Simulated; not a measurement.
# Energy cuts through the bands of bilayer WS₂

Two sheets of WS₂, cut from the crystal (space group R3m), with relaxed atoms (a = 3.170 Å in the plane). On the left, the states along lines of the zone; on the right, cuts at fixed wave vector, each scaled to its own maximum. Calculated with the r²SCAN functional (a plane-wave cutoff of 500 eV and 12 × 12 × 1 k-points). Zero is the highest filled state on the path.

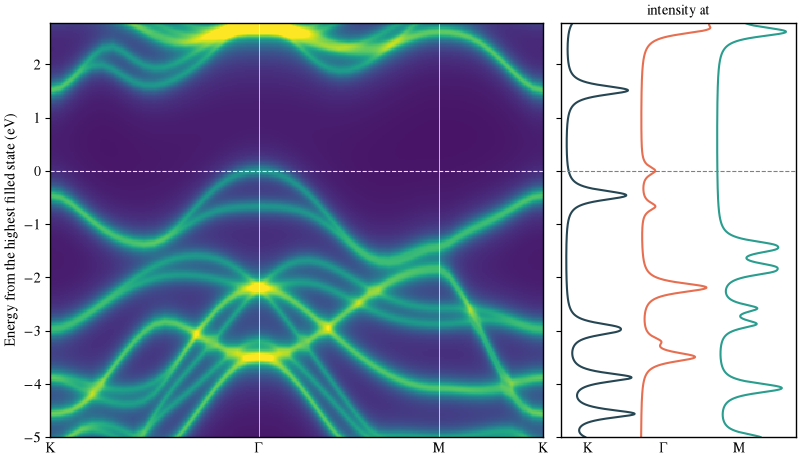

**At which energies does the curve at Γ peak, counting down from zero?** At 0.00 and −0.67 eV (and deeper ones).

**Is this a metal or does it have a gap?** The highest filled state on the path lies at Γ, the lowest empty one at K: an indirect gap of 1.49 eV, with 1.92 eV for the smallest vertical step, at K.

For this picture levels are drawn 200 meV wide (full width at half height), and joined by number between the computed points, so a crossing can look like a narrow gap; bright means much weight. The map holds no matrix elements and no lifetime beyond the drawn width, so a measured spectrum would differ in brightness. Photoemission itself sees only the part below zero. Gaps from this functional are too small as a rule. Spin–orbit coupling is left out; a second run with it takes the gap on the mesh from 1.49 to 1.43 eV.

Measured cost: 14 s on 2 threads of AMD EPYC 9R45 (Zen 5), shared host (SCF, states at listed k-points, fields at the nuclei and DOS, r2SCAN, WS2, 6 atoms, k-mesh 12×12×1, cutoff 500 eV).
